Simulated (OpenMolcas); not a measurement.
**Multiconfigurational calculation for Ni³⁺**

System: Ni³⁺, among 4 point charges of −2 e at 1.7 Å, tetrahedron (Td), whose field is part of the energies.
Method: state-averaged SS-CASPT2, IPEA shift 0.25, imaginary shift 0.1 hartree, closed shells 3s 3p correlated, active space 7 electrons in the shell 3d, basis ANO-RCC-VDZP, DKH2 scalar Hamiltonian, spin-orbit coupling by RASSI with atomic mean-field integrals (OpenMolcas).

**Input**
```
&GATEWAY
Coord
1

Ni 0.0 0.0 0.0
Basis=ANO-RCC-VDZP
Group=NoSym
NoMove
AngMom=0.0 0.0 0.0
AMFI
XField
4 Angstrom 0
0.981495 0.981495 0.981495 -2.000000
0.981495 -0.981495 -0.981495 -2.000000
-0.981495 0.981495 -0.981495 -2.000000
-0.981495 -0.981495 0.981495 -2.000000
&SEWARD
&RASSCF
FileOrb=start.orb
Symmetry=1
Spin=4
nActEl=7 0 0
Inactive=9
Ras2=5
CIRoot=10 10 1
SDav=10
CIMx=300
Iter=120 100
PrWF=0.3
OrbListing=Nothing
MaxOrb=0
>>> COPY $Project.JobIph JOB001
&RASSCF
FileOrb=start.orb
Symmetry=1
Spin=2
nActEl=7 0 0
Inactive=9
Ras2=5
CIRoot=40 40 1
SDav=40
CIMx=300
Iter=120 100
PrWF=0.3
OrbListing=Nothing
MaxOrb=0
>>> COPY $Project.JobIph JOB002
&RASSI
NrOfJobIphs=2 10 40
1 2 3 4 5 6 7 8 9 10
1 2 3 4 5 6 7 8 9 10 11 12 13 14 15 16 17 18 19 20 21 22 23 24 25 26 27
28 29 30 31 32 33 34 35 36 37 38 39 40
IphNames
JOB001
JOB002
EJob
SpinOrbit
DIPRint=1.0
SOCoupling=1000.0
Subsets=2
Property=9
'ANGMOM' 1 'ANGMOM' 2 'ANGMOM' 3 'MLTPL  1' 1 'MLTPL  1' 2 'MLTPL  1' 3
'AMFI' 1 'AMFI' 2 'AMFI' 3
SOProperty=3
'ANGMOM' 1 'ANGMOM' 2 'ANGMOM' 3
>>> COPY JOB001 $Project.JobIph
&CASPT2
Multistate=10 1 2 3 4 5 6 7 8 9 10
NoMult
Frozen=5
IPEA=0.25
Imaginary=0.1
MaxIter=60
WThr=0.0 0.3 0.05
PrWF=0.5
NoMix
>>> COPY JOB002 $Project.JobIph
&CASPT2
Multistate=40 1 2 3 4 5 6 7 8 9 10 11 12 13 14 15 16 17 18 19 20 21 22
23 24 25 26 27 28 29 30 31 32 33 34 35 36 37 38 39 40
NoMult
Frozen=5
IPEA=0.25
Imaginary=0.1
MaxIter=60
WThr=0.0 0.3 0.05
PrWF=0.5
NoMix
```

The file start.orb holds starting orbitals from an earlier step. A driver script formed the levels outside the program, from RASSI's spin-orbit matrix and the CASPT2 energies (for multi-state variants, the effective Hamiltonian), averaged over the components of each term or state. The log and the time are those of the CASPT2 step.

Run as:
```bash
OMP_NUM_THREADS=1 MOLCAS_MEM=1689 MOLCAS_PROJECT=a pymolcas a.inp > a.log  # once for each step of the input, in one work folder
```

**The program's output (extracts)**
```
--- CASPT2 ---
Orbital specifications:
      -----------------------

      Symmetry species                           1
                                                 a
      Frozen orbitals                            5
      Inactive orbitals                          4
      Active orbitals                            5
      Secondary orbitals                        20
      Deleted orbitals                           0
      Number of basis functions                 34
Type of calculation                        SS-CASPT2
      Fock operator                              state-specific
      IPEA shift                                 0.25
      Real shift                                 0.00
      Imaginary shift                            0.10
      The input orbitals will be transformed to quasi-canonical
Reference energy:       -1524.4526663829
      E2 (Non-variational):      -0.3716505488
      Shift correction:          -0.0000904539
      E2 (Variational):          -0.3717410027
      Total energy:           -1524.8244073856
      Residual norm:              0.0000000834
      Reference weight:           0.95102
      Contributions to the CASPT2 correlation energy
      Active & Virtual Only:         -0.1492917871
      One Inactive Excited:          -0.1653888180
      Two Inactive Excited:          -0.0569699437
Reference energy:       -1524.4418070239
      E2 (Non-variational):      -0.3726504856
      Shift correction:          -0.0000914173
      E2 (Variational):          -0.3727419029
      Total energy:           -1524.8145489268
      Residual norm:              0.0000000977
      Reference weight:           0.95057
      Contributions to the CASPT2 correlation energy
      Active & Virtual Only:         -0.1498794512
      One Inactive Excited:          -0.1655905221
      Two Inactive Excited:          -0.0571805124
::    CASPT2 Root  1     Total energy:  -1524.82440739
::    CASPT2 Root  2     Total energy:  -1524.81454893
::    CASPT2 Root  3     Total energy:  -1524.81504527
::    CASPT2 Root  4     Total energy:  -1524.81372771
::    CASPT2 Root  5     Total energy:  -1524.80512686
::    CASPT2 Root  6     Total energy:  -1524.80570498
::    CASPT2 Root  7     Total energy:  -1524.80588686
::    CASPT2 Root  8     Total energy:  -1524.72960118
::    CASPT2 Root  9     Total energy:  -1524.72928794
::    CASPT2 Root 10     Total energy:  -1524.72930255
--- CASPT2 ---
Orbital specifications:
      -----------------------

      Symmetry species                           1
                                                 a
      Frozen orbitals                            5
      Inactive orbitals                          4
      Active orbitals                            5
      Secondary orbitals                        20
      Deleted orbitals                           0
      Number of basis functions                 34
Type of calculation                        SS-CASPT2
      Fock operator                              state-specific
      IPEA shift                                 0.25
      Real shift                                 0.00
      Imaginary shift                            0.10
      The input orbitals will be transformed to quasi-canonical
Reference energy:       -1524.3472709525
      E2 (Non-variational):      -0.3814113413
      Shift correction:          -0.0000930938
      E2 (Variational):          -0.3815044351
      Total energy:           -1524.7287753876
      Residual norm:              0.0000006012
      Reference weight:           0.94917
      Contributions to the CASPT2 correlation energy
      Active & Virtual Only:         -0.1531251364
      One Inactive Excited:          -0.1695501683
      Two Inactive Excited:          -0.0587360367
Reference energy:       -1524.3472709525
      E2 (Non-variational):      -0.3814626670
      Shift correction:          -0.0000931682
      E2 (Variational):          -0.3815558352
      Total energy:           -1524.7288267877
      Residual norm:              0.0000006014
      Reference weight:           0.94915
      Contributions to the CASPT2 correlation energy
      Active & Virtual Only:         -0.1531383232
      One Inactive Excited:          -0.1695892241
      Two Inactive Excited:          -0.0587351197
::    CASPT2 Root  1     Total energy:  -1524.72877539
::    CASPT2 Root  2     Total energy:  -1524.72882679
::    CASPT2 Root  3     Total energy:  -1524.72811458
::    CASPT2 Root  4     Total energy:  -1524.72813739
::    CASPT2 Root  5     Total energy:  -1524.72818159
::    CASPT2 Root  6     Total energy:  -1524.72780668
::    CASPT2 Root  7     Total energy:  -1524.72435962
::    CASPT2 Root  8     Total energy:  -1524.72435382
::    CASPT2 Root  9     Total energy:  -1524.72436676
::    CASPT2 Root 10     Total energy:  -1524.70328896
::    CASPT2 Root 11     Total energy:  -1524.70334412
::    CASPT2 Root 12     Total energy:  -1524.70309210
::    CASPT2 Root 13     Total energy:  -1524.69642139
::    CASPT2 Root 14     Total energy:  -1524.69642519
::    CASPT2 Root 15     Total energy:  -1524.69643193
::    CASPT2 Root 16     Total energy:  -1524.69168528
::    CASPT2 Root 17     Total energy:  -1524.69147520
::    CASPT2 Root 18     Total energy:  -1524.69622361
::    CASPT2 Root 19     Total energy:  -1524.69660250
::    CASPT2 Root 20     Total energy:  -1524.69633081
::    CASPT2 Root 21     Total energy:  -1524.68835045
::    CASPT2 Root 22     Total energy:  -1524.68905001
::    CASPT2 Root 23     Total energy:  -1524.68829900
::    CASPT2 Root 24     Total energy:  -1524.68746466
::    CASPT2 Root 25     Total energy:  -1524.68748994
::    CASPT2 Root 26     Total energy:  -1524.68743642
::    CASPT2 Root 27     Total energy:  -1524.67908702
::    CASPT2 Root 28     Total energy:  -1524.67884008
::    CASPT2 Root 29     Total energy:  -1524.61516280
::    CASPT2 Root 30     Total energy:  -1524.61313139
```

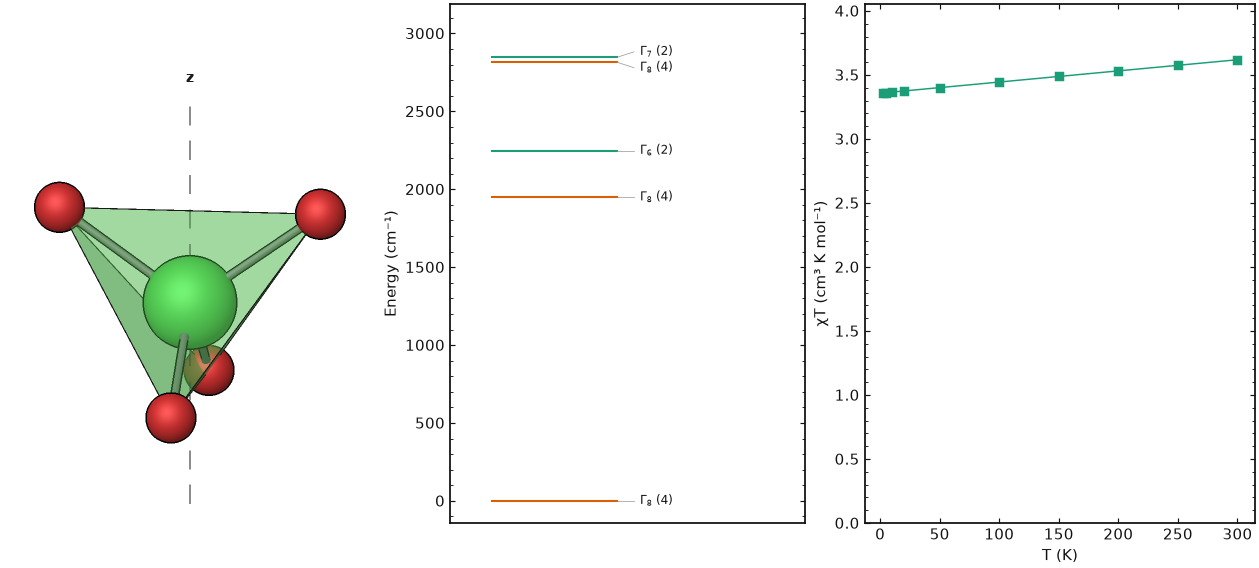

Ni³⁺ (3d⁷) among 4 point charges of −2 e at 1.7 Å, arranged as: tetrahedron (Td), with its levels and susceptibility. Labels give the representation in O, Td, D4 or D3 as the site allows (double group for half-integer spin) where it could be assigned and, in brackets, the degeneracy; spin-free states, where drawn, share the zero of the spin-orbit levels. Powder susceptibility by Van Vleck's formula. The ground level is Γ₈, 4-fold degenerate, 100 % from states of spin multiplicity 4. The next level lies at 1,950 cm⁻¹ (Γ₈). χT is 3.36 cm³ K mol⁻¹ at 2 K and 3.62 at 300 K, an effective moment of 5.38 μB.

**Results in brief**

- outcome: converged; degenerate states are split by up to 289 cm⁻¹
- energy of the lowest spin-free term: −1524.82441 hartree
- energy of the lowest spin-orbit level: −1524.82644 hartree
- CASPT2 correlation energy: −0.3717 hartree
- largest spread among components of a term: 289.2 cm⁻¹
- lowest reference weight: 0.944
- hardware: 1 thread of Arm Neoverse V1, 24 GiB of memory available, shared host
- wall time: 4.2 s

**Notes**

The components of ⁴T2, which symmetry makes degenerate, are split by 289 cm⁻¹ in CASPT2, and those of 7 more by over 50 cm⁻¹. This is an artefact; the levels of such states rest on averages and are uncertain by about as much. Caveats: point charges lack covalency, field too small at true ligand charges.
